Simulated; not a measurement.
# Valence photoemission of Li₂PbSiS₄: which shell makes which peak

Li₂PbSiS₄, tetragonal, space group I4̄2m (No. 121), with a = 6.462 Å and c = 7.733 Å. An r²SCAN calculation by the program (a plane-wave cutoff of 500 eV and 6 × 6 × 6 k-points); the density of states was taken on 10 × 10 × 10 k-points. Each shell's density of states is weighted with its atomic cross section and its angular factor (unpolarised light, analyser at 90°) and broadened (Gaussian of 0.6 eV, Lorentzian of 0.1 eV growing by 0.03 eV per eV of depth).

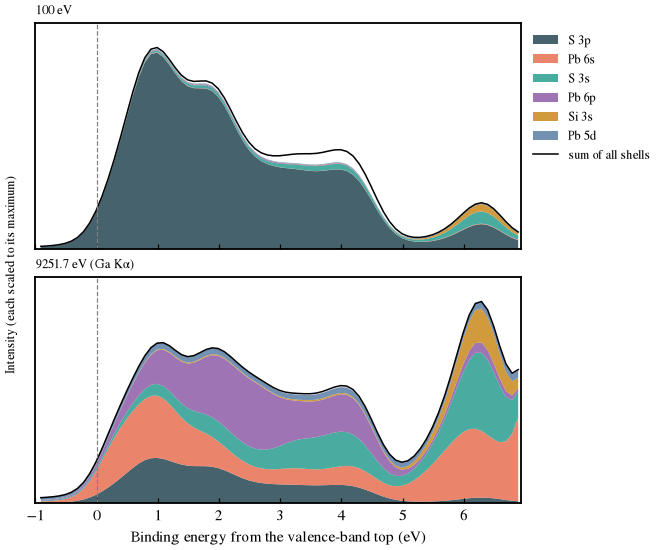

At 100 eV the plotted intensity is mostly S 3p (89 %). At 9251.7 eV the plotted intensity is a mix of Pb 6s (30 %), Pb 6p (24 %) and S 3s (21 %). The share of Pb 6s grows the most on going to the higher photon energy. Between 100 and 9251.7 eV the cross section per electron falls by a factor of 250000 for S 3p and of 720 for Pb 6s. Other strong lines lie outside the plot: Pb 6s at 7.7 eV (with 9251.7 eV photons), S 3s at 12.2 eV and Pb 5d at 16.9 eV. Measured levels of such inner shells lie deeper. Spin–orbit coupling, left out here, splits the Pb 5d line.

The levels are Kohn–Sham ones, so measured peaks can lie elsewhere, and satellites and background are missing. Spin–orbit coupling is left out. It splits the 6p states of Pb by over 1 eV, so the real states there look different. The Pb 5d level splits in two as well.

Cost of the run (SCF, bands and DOS, r2SCAN, Li2SiPbS4, 8 atoms, k-mesh 6×6×6, cutoff 500 eV, dense mesh 10×10×10): 2 min of wall time on 2 threads of AMD EPYC 7R43 (Zen 3), shared host.
